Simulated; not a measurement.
TaW3Si2: geometry relaxation (part 1 of 2)

TaW3Si2 (12 atoms in the cell), computed with DFT PBEsol, scalar-relativistic, plane waves, PAW, no spin polarisation.

The structure derives from a Materials Project entry. It belongs to a series of runs on one base structure; here: 6 of 8 Ta sites taken by W, cell and atoms relaxed.

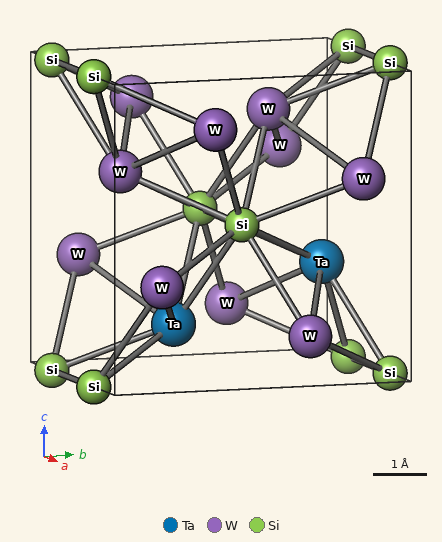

*The starting structure (ball-and-stick view of the cell of the calculation, seen slightly off an axis).*

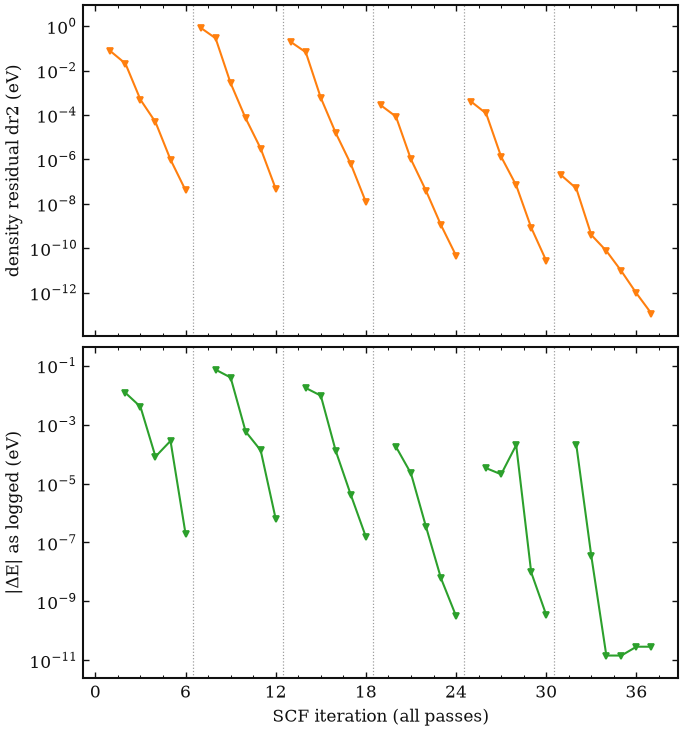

*Convergence of the self-consistent field: density residual dr2 and size of the energy change against the SCF iteration. The dotted lines part the SCF passes of the relaxation: geometry steps, rejected trials and re-solves on a re-selected basis.*

The 6 passes take 6 to 7 iterations each, 37 in all.

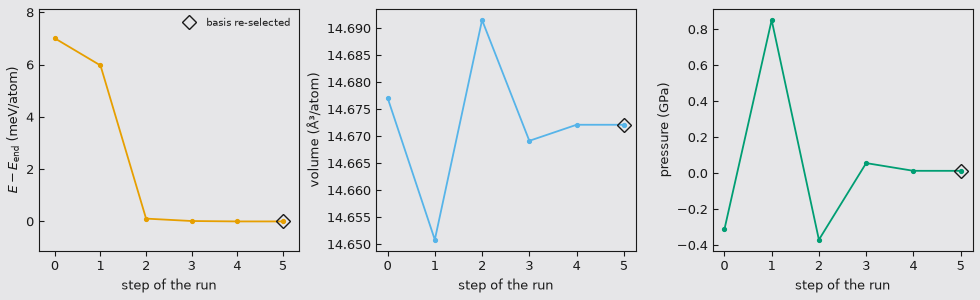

*Progress of the relaxation, step by step (the first geometry is step 0 here and step 1 in the log).*

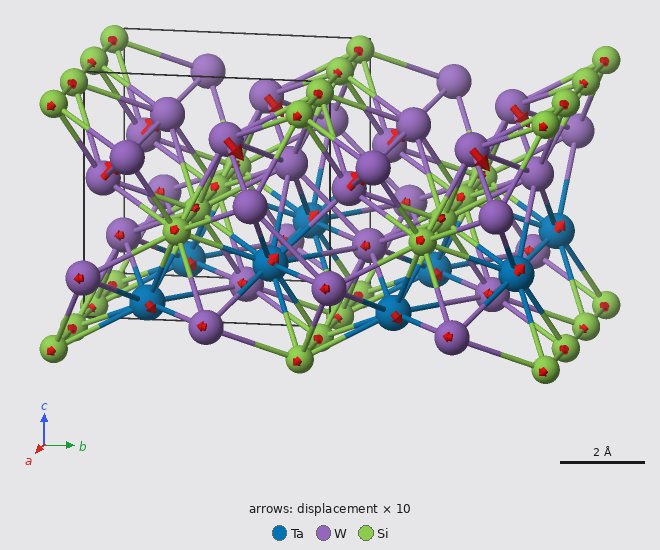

*The starting structure with the displacements (without the part carried along by the change of the cell) as red arrows, magnified 10 times (ball-and-stick view of the cell of the calculation, repeated 2 × 2 × 1, seen slightly off an axis).*

The largest moves relative to the cell, 0.067 Å, are those of W6 and W8. Largest moves by element: W 0.067 Å, Ta 0.034 Å, Si 0.022 Å. The drawn cell changes at constant volume: a 4.923 → 4.944 Å (+0.4 %), b 5.981 → 5.964 Å (−0.3 %), c 5.981 → 5.970 Å (−0.2 %). Among the contacts that change: Ta1–W8 3.178 → 3.090 Å, Ta1–W5 2.893 → 2.925 Å, Si10–Si12 2.462 → 2.492 Å, W2–W6 2.893 → 2.864 Å. The space group stays Pmc2_1 (No. 26). The energy falls by 7.0 meV per atom in 4 geometry steps. Largest force component: 0.53 eV/Å at the start, 0.0017 eV/Å at the end. Pressure: −0.31 GPa at the start and 0.01 GPa at the end. A last SCF at the same geometry on a re-selected plane-wave basis shifts the energy by next to nothing (0.0 meV per atom). (Atoms are counted from 1 in the order of the input.)

The input and output of the run follow.

### The input
```yaml
crystal:
  lattice:
    - [0.0, 0.0, 4.9234070782]
    - [5.9810625697, 0.0, 0.0]
    - [0.0, 5.9810625697, 0.0]
  atoms:
    - { symbol: Ta, position: [0.5, 0.339804962, 0.160195038] }
    - { symbol: W, position: [0.0, 0.839804962, 0.660195038] }
    - { symbol: Ta, position: [0.5, 0.839804962, 0.339804962] }
    - { symbol: W, position: [0.0, 0.339804962, 0.839804962] }
    - { symbol: W, position: [0.0, 0.160195038, 0.339804962] }
    - { symbol: W, position: [0.5, 0.660195038, 0.839804962] }
    - { symbol: W, position: [0.0, 0.660195038, 0.160195038] }
    - { symbol: W, position: [0.5, 0.160195038, 0.660195038] }
    - { symbol: Si, position: [0.25, 0.0, 0.0] }
    - { symbol: Si, position: [0.75, 0.5, 0.5] }
    - { symbol: Si, position: [0.75, 0.0, 0.0] }
    - { symbol: Si, position: [0.25, 0.5, 0.5] }
basis:
  ecutwfc: 420
kpoints:
  mp_grid: { grid: [8, 6, 6] }
hamiltonian:
  xc: pbesol
scf:
  occupations: { method: gaussian, width: 0.1 }
output:
  forces: true
  stress: true
  eigenvalues: true
relax:
  adjacent_minimum: "off"
  f_tol: 0.015
  max_steps: 60
  cell: { stress_tol: 0.15 }
```

Launch command:
```bash
dft run input.yaml --threads 2 --pin off --max-ram 5120MiB --backend cpu --events-out ev --progress --plain --runs-dir out
```

### Output
```
Engine: dft, aarch64-unknown-linux-gnu
Pseudopotentials: kind: paw
Pseudopotential: Ta, paw, valence charge 13, recommended cutoff 420 eV (normal), Ta.paw
Pseudopotential: W, paw, valence charge 14, recommended cutoff 420 eV (normal), W.paw
Pseudopotential: Si, paw, valence charge 4, recommended cutoff 420 eV (normal), Si.paw
Functional definition: PBEsol
  exchange = pbesol_x
  correlation = pbesol_c
Crystal: 12 atoms, lattice volume = 176.126 Å³
Basis set: ecut = 420 eV, 3433 PW (Γ), exchange–correlation on 72×80×80 points (8 copies of the dense FFT grid, shifted against one another)
Bands: 76, of which v1, the nominal top of the filled ones, is band 63 counted from 1 (62 counted from 0)
Symmetry: 4 space group operations
Space group: Pmc21 (ITA 26), of the structure as read, at distance tolerance 5.6e-5 Å
k-points: 80 of 288 (time reversal used)
Non-local potential: Ta, projectors of the file, l = 0: 3, l = 1: 2, l = 2: 2, l = 3: 1
Non-local potential: W, projectors of the file, l = 0: 3, l = 1: 2, l = 2: 2, l = 3: 1
Non-local potential: Si, projectors of the file, l = 0: 2, l = 1: 2, l = 2: 2
PAW form: soft (Blöchl's): semilocal exchange-correlation on the pseudo side does not see the compensation charge
PAW frozen core: Ta, regenerated for the run's functional, and the local potential with it (the file was generated under x = pbe(κ = 0.804, μ = 0.2195149727645171), c = pbe(β = 0.06672455060314922))
PAW frozen core: W, regenerated for the run's functional, and the local potential with it (the file was generated under x = pbe(κ = 0.804, μ = 0.2195149727645171), c = pbe(β = 0.06672455060314922))
PAW frozen core: Si, regenerated for the run's functional, and the local potential with it (the file was generated under x = pbe(κ = 0.804, μ = 0.2195149727645171), c = pbe(β = 0.06672455060314922))
PAW one-centre angular grid: Ta, 590 points (default); XC on 64 Gauss nodes
PAW one-centre angular grid: W, 590 points (default); XC on 64 Gauss nodes
PAW one-centre angular grid: Si, 110 points (default); XC on 64 Gauss nodes
Initial density: superposition of atomic densities (neutral atoms: chi_scale 0, normalization atom), corrected by the library's trained network
Initial wavefunctions: pseudopotential atomic-orbital guess
Functional: x = pbesol(κ = 0.804, μ = 0.12345679012345678), c = pbesol(β = 0.046)
SCF iter   1: F=—  HF=-83641.799426 eV  |F-HF|=—  |Δ(HF+E_count)|=         —  Δρ=5.56e-3  dr2=7.57e-2  ethr=1.77e-3  ⟨swp⟩=6.0  Hψ=24417  notcnv=0
preconditioner: auto → Kerker (q_TF=auto, 2.580 Å⁻¹)  [metal: Δε(μ)=0.004 eV  Ē_g=5.862 eV  σ=0.100 eV  W_gap=0.02  n_scr=48 (ndim 8)  ℏωp=22.0 eV  f_vac=0.000  D(μ)=7.20/eV (n_scr^D=64)]
SCF iter   2: F=—  HF=-83641.787570 eV  |F-HF|=—  |Δ(HF+E_count)|=   1.19e-2  Δρ=2.99e-3  dr2=2.08e-2  ethr=6.01e-5  ⟨swp⟩=1.5  Hψ=7148  notcnv=0  defer=1
SCF iter   3: F=—  HF=-83641.783553 eV  |F-HF|=—  |Δ(HF+E_count)|=   4.02e-3  Δρ=3.63e-4  dr2=4.92e-4  ethr=1.65e-5  ⟨swp⟩=2.0  Hψ=7234  notcnv=0  defer=1
SCF iter   4: F=—  HF=-83641.783471 eV  |F-HF|=—  |Δ(HF+E_count)|=   8.16e-5  Δρ=1.11e-4  dr2=4.83e-5  ethr=3.91e-7  ⟨swp⟩=2.0  Hψ=8179  notcnv=0  defer=1
SCF iter   5: F=—  HF=-83641.783750 eV  |F-HF|=—  |Δ(HF+E_count)|=   2.79e-4  Δρ=1.82e-5  dr2=9.85e-7  ethr=3.83e-8  ⟨swp⟩=2.0  Hψ=8223  notcnv=0  defer=1
SCF iter   6: F=-83641.783750 eV  HF=-83641.783750 eV  |F-HF|=2.92e-8  |Δ(HF+E_count)|=   1.97e-7  Δρ=3.70e-6  dr2=4.12e-8  ethr=7.94e-11  ⟨swp⟩=10.9  Hψ=27617  notcnv=0
SCF 1 converged in 6 iterations: F = -83641.783750 eV  dr2 = 4.12e-8
  greatest PAW one-centre occupation: 1.000 electrons in one spin orbital (limit 2), on the Ta atom at site 2 (counted from 0), in its partial waves of l = 0
relax step   1: F+E_penalty+E_count = -83641.78374981 eV  Δ(F+E_penalty+E_count) = +0.000e0 eV  max|allowed force component| = 5.303e-1 eV/Å  Δτ_max = 0.0000 Å  P = -0.312 GPa  Ω = 176.126 Å³  (6 SCF iters, dr2 threshold 1.00e-7 eV, accepted)
Crystal: 12 atoms, lattice volume = 175.810 Å³
Basis set: ecut = 420 eV, 3425 PW (Γ), exchange–correlation on 72×80×80 points (8 copies of the dense FFT grid, shifted against one another)
Initial density: handed on by an earlier stage of this run
Initial wavefunctions: those handed on with the density
iter 1 solved again at ethr=6.73e-4 eV; its pass at ethr=3.10e-3 eV (dr2=8.48e-1 eV) is discarded
SCF iter   1: F=—  HF=-83641.908762 eV  |F-HF|=—  |Δ(HF+E_count)|=         —  Δρ=1.34e-2  dr2=8.60e-1  ethr=6.73e-4  ⟨swp⟩=1.0  Hψ=28965  notcnv=0
preconditioner: auto → Kerker (q_TF=auto, 2.581 Å⁻¹)  [metal: Δε(μ)=0.004 eV  Ē_g=5.895 eV  σ=0.100 eV  W_gap=0.02  n_scr=48 (ndim 8)  ℏωp=22.1 eV  f_vac=0.000  D(μ)=7.26/eV (n_scr^D=64)]
SCF iter   2: F=—  HF=-83641.836007 eV  |F-HF|=—  |Δ(HF+E_count)|=   7.28e-2  Δρ=7.57e-3  dr2=2.87e-1  ethr=6.73e-4  ⟨swp⟩=1.0  Hψ=6080  notcnv=0
SCF iter   3: F=—  HF=-83641.796634 eV  |F-HF|=—  |Δ(HF+E_count)|=   3.94e-2  Δρ=8.58e-4  dr2=2.73e-3  ethr=2.27e-4  ⟨swp⟩=2.0  Hψ=6849  notcnv=0
SCF iter   4: F=—  HF=-83641.796056 eV  |F-HF|=—  |Δ(HF+E_count)|=   5.78e-4  Δρ=1.86e-4  dr2=7.12e-5  ethr=2.16e-6  ⟨swp⟩=2.0  Hψ=8522  notcnv=0
SCF iter   5: F=—  HF=-83641.796189 eV  |F-HF|=—  |Δ(HF+E_count)|=   1.33e-4  Δρ=3.01e-5  dr2=3.11e-6  ethr=5.65e-8  ⟨swp⟩=2.0  Hψ=8509  notcnv=0
SCF iter   6: F=-83641.796189 eV  HF=-83641.796189 eV  |F-HF|=1.67e-8  |Δ(HF+E_count)|=   6.29e-7  Δρ=6.03e-6  dr2=4.80e-8  ethr=9.52e-10  ⟨swp⟩=8.9  Hψ=25374  notcnv=0
SCF 2 converged in 6 iterations: F = -83641.796189 eV  dr2 = 4.80e-8
relax step   2: F+E_penalty+E_count = -83641.79618870 eV  Δ(F+E_penalty+E_count) = -1.244e-2 eV  max|allowed force component| = 5.319e-1 eV/Å  Δτ_max = 0.1231 Å  P = +0.852 GPa  Ω = 175.810 Å³  energy of the carried Pulay correction = +1.118e-4 eV  (6 SCF iters, dr2 threshold 1.20e-6 eV, accepted)
Crystal: 12 atoms, lattice volume = 176.298 Å³
iter 1 solved again at ethr=1.56e-4 eV; its pass at ethr=3.10e-3 eV (dr2=1.97e-1 eV) is discarded
SCF iter   1: F=—  HF=-83641.893416 eV  |F-HF|=—  |Δ(HF+E_count)|=         —  Δρ=6.79e-3  dr2=1.97e-1  ethr=1.56e-4  ⟨swp⟩=1.0  Hψ=24959  notcnv=0
preconditioner: auto → Kerker (q_TF=auto, 2.580 Å⁻¹)  [metal: Δε(μ)=0.008 eV  Ē_g=5.873 eV  σ=0.100 eV  W_gap=0.04  n_scr=48 (ndim 8)  ℏωp=22.0 eV  f_vac=0.000  D(μ)=7.26/eV (n_scr^D=64)]
SCF iter   2: F=—  HF=-83641.875992 eV  |F-HF|=—  |Δ(HF+E_count)|=   1.74e-2  Δρ=3.86e-3  dr2=6.77e-2  ethr=1.56e-4  ⟨swp⟩=1.0  Hψ=6080  notcnv=0
SCF iter   3: F=—  HF=-83641.866415 eV  |F-HF|=—  |Δ(HF+E_count)|=   9.58e-3  Δρ=4.44e-4  dr2=6.00e-4  ethr=5.37e-5  ⟨swp⟩=2.1  Hψ=6927  notcnv=0
SCF iter   4: F=—  HF=-83641.866540 eV  |F-HF|=—  |Δ(HF+E_count)|=   1.25e-4  Δρ=8.24e-5  dr2=1.53e-5  ethr=4.76e-7  ⟨swp⟩=2.0  Hψ=8569  notcnv=0
iter 5 did not close the SCF: its close was put off for the readings that it lacked (scf_convergence_deferred on its scf_iter line)
SCF iter   5: F=-83641.866536 eV  HF=-83641.866536 eV  |F-HF|=3.94e-7  |Δ(HF+E_count)|=   4.09e-6  Δρ=1.59e-5  dr2=6.17e-7  ethr=1.21e-8  ⟨swp⟩=2.0  Hψ=9081  notcnv=0
SCF iter   6: F=-83641.866536 eV  HF=-83641.866536 eV  |F-HF|=4.39e-9  |Δ(HF+E_count)|=   1.55e-7  Δρ=3.14e-6  dr2=1.21e-8  ethr=4.90e-10  ⟨swp⟩=4.5  Hψ=24427  notcnv=0
SCF 3 converged in 6 iterations: F = -83641.866536 eV  dr2 = 1.21e-8
relax step   3: F+E_penalty+E_count = -83641.86653583 eV  Δ(F+E_penalty+E_count) = -7.035e-2 eV  max|allowed force component| = 6.037e-2 eV/Å  Δτ_max = 0.0552 Å  P = -0.370 GPa  Ω = 176.298 Å³  energy of the carried Pulay correction = -6.112e-5 eV  (6 SCF iters, dr2 threshold 1.20e-6 eV, accepted)
Crystal: 12 atoms, lattice volume = 176.030 Å³
iter 1 solved again at ethr=2.11e-7 eV; its pass at ethr=3.10e-3 eV (dr2=2.66e-4 eV) is discarded
SCF iter   1: F=—  HF=-83641.867483 eV  |F-HF|=—  |Δ(HF+E_count)|=         —  Δρ=3.33e-4  dr2=2.74e-4  ethr=2.11e-7  ⟨swp⟩=2.0  Hψ=26271  notcnv=0
preconditioner: auto → Kerker (q_TF=auto, 2.580 Å⁻¹)  [metal: Δε(μ)=0.014 eV  Ē_g=5.879 eV  σ=0.100 eV  W_gap=0.08  n_scr=48 (ndim 8)  ℏωp=22.0 eV  f_vac=0.000  D(μ)=7.20/eV (n_scr^D=64)]
SCF iter   2: F=—  HF=-83641.867660 eV  |F-HF|=—  |Δ(HF+E_count)|=   1.77e-4  Δρ=1.90e-4  dr2=8.55e-5  ethr=2.11e-7  ⟨swp⟩=1.0  Hψ=6080  notcnv=0
SCF iter   3: F=—  HF=-83641.867638 eV  |F-HF|=—  |Δ(HF+E_count)|=   2.20e-5  Δρ=2.18e-5  dr2=1.01e-6  ethr=6.78e-8  ⟨swp⟩=2.0  Hψ=8349  notcnv=0
iter 4 did not close the SCF: its close was put off for the readings that it lacked (scf_convergence_deferred on its scf_iter line)
SCF iter   4: F=-83641.867638 eV  HF=-83641.867638 eV  |F-HF|=2.97e-8  |Δ(HF+E_count)|=   3.42e-7  Δρ=3.84e-6  dr2=3.92e-8  ethr=8.04e-10  ⟨swp⟩=2.0  Hψ=8592  notcnv=0
iter 5 did not close the SCF: its close was put off for the readings that it lacked (scf_convergence_deferred on its scf_iter line)
SCF iter   5: F=-83641.867638 eV  HF=-83641.867638 eV  |F-HF|=8.00e-10  |Δ(HF+E_count)|=   6.05e-9  Δρ=6.12e-7  dr2=1.10e-9  ethr=3.11e-11  ⟨swp⟩=2.5  Hψ=8244  notcnv=0
SCF iter   6: F=-83641.867638 eV  HF=-83641.867638 eV  |F-HF|=2.91e-11  |Δ(HF+E_count)|=  3.20e-10  Δρ=1.30e-7  dr2=4.68e-11  ethr=1.00e-12  ⟨swp⟩=1.1  Hψ=15159  notcnv=0
SCF 4 converged in 6 iterations: F = -83641.867638 eV  dr2 = 4.68e-11
relax step   4: F+E_penalty+E_count = -83641.86763803 eV  Δ(F+E_penalty+E_count) = -1.102e-3 eV  max|allowed force component| = 2.717e-2 eV/Å  Δτ_max = 0.0025 Å  P = +0.056 GPa  Ω = 176.030 Å³  energy of the carried Pulay correction = +3.390e-5 eV  (6 SCF iters, dr2 threshold 4.75e-7 eV, accepted)
Crystal: 12 atoms, lattice volume = 176.066 Å³
iter 1 solved again at ethr=3.20e-7 eV; its pass at ethr=3.10e-3 eV (dr2=4.03e-4 eV) is discarded
SCF iter   1: F=—  HF=-83641.867679 eV  |F-HF|=—  |Δ(HF+E_count)|=         —  Δρ=2.82e-4  dr2=4.04e-4  ethr=3.20e-7  ⟨swp⟩=2.9  Hψ=25835  notcnv=0
preconditioner: auto → Kerker (q_TF=auto, 2.580 Å⁻¹)  [metal: Δε(μ)=0.006 eV  Ē_g=5.878 eV  σ=0.100 eV  W_gap=0.03  n_scr=48 (ndim 8)  ℏωp=22.0 eV  f_vac=0.000  D(μ)=7.20/eV (n_scr^D=64)]
SCF iter   2: F=—  HF=-83641.867646 eV  |F-HF|=—  |Δ(HF+E_count)|=   3.33e-5  Δρ=1.54e-4  dr2=1.19e-4  ethr=3.20e-7  ⟨swp⟩=1.0  Hψ=6080  notcnv=0
SCF iter   3: F=—  HF=-83641.867625 eV  |F-HF|=—  |Δ(HF+E_count)|=   2.05e-5  Δρ=1.92e-5  dr2=1.33e-6  ethr=9.41e-8  ⟨swp⟩=2.4  Hψ=8229  notcnv=0
SCF iter   4: F=—  HF=-83641.867826 eV  |F-HF|=—  |Δ(HF+E_count)|=   2.01e-4  Δρ=4.57e-6  dr2=6.91e-8  ethr=1.05e-9  ⟨swp⟩=2.0  Hψ=8592  notcnv=0
iter 5 did not close the SCF: its close was put off for the readings that it lacked (scf_convergence_deferred on its scf_iter line)
SCF iter   5: F=-83641.867826 eV  HF=-83641.867826 eV  |F-HF|=5.82e-10  |Δ(HF+E_count)|=   9.68e-9  Δρ=6.40e-7  dr2=8.54e-10  ethr=5.49e-11  ⟨swp⟩=2.0  Hψ=7380  notcnv=0
SCF iter   6: F=-83641.867826 eV  HF=-83641.867826 eV  |F-HF|=2.91e-11  |Δ(HF+E_count)|=  3.49e-10  Δρ=1.16e-7  dr2=2.76e-11  ethr=1.00e-12  ⟨swp⟩=1.6  Hψ=15573  notcnv=0
SCF 5 converged in 6 iterations: F = -83641.867826 eV  dr2 = 2.76e-11
relax step   5: F+E_penalty+E_count = -83641.86782586 eV  Δ(F+E_penalty+E_count) = -1.878e-4 eV  max|allowed force component| = 1.692e-3 eV/Å  Δτ_max = 0.0020 Å  P = +0.014 GPa  Ω = 176.066 Å³  energy of the carried Pulay correction = +2.127e-5 eV  (6 SCF iters, dr2 threshold 4.61e-8 eV, accepted)
Initial wavefunctions: pseudopotential atomic-orbital guess (no wavefunctions were taken with the density)
iter 1 solved again at ethr=3.83e-7 eV; its pass at ethr=3.10e-3 eV (dr2=4.82e-4 eV) is discarded
```

The PBEsol cell relaxation behind this (12 atoms in its input) needed 6.7 min of wall time on 2 threads of Arm Neoverse V2, with a peak memory of 1 GiB. The host was shared, and the program was a development build.
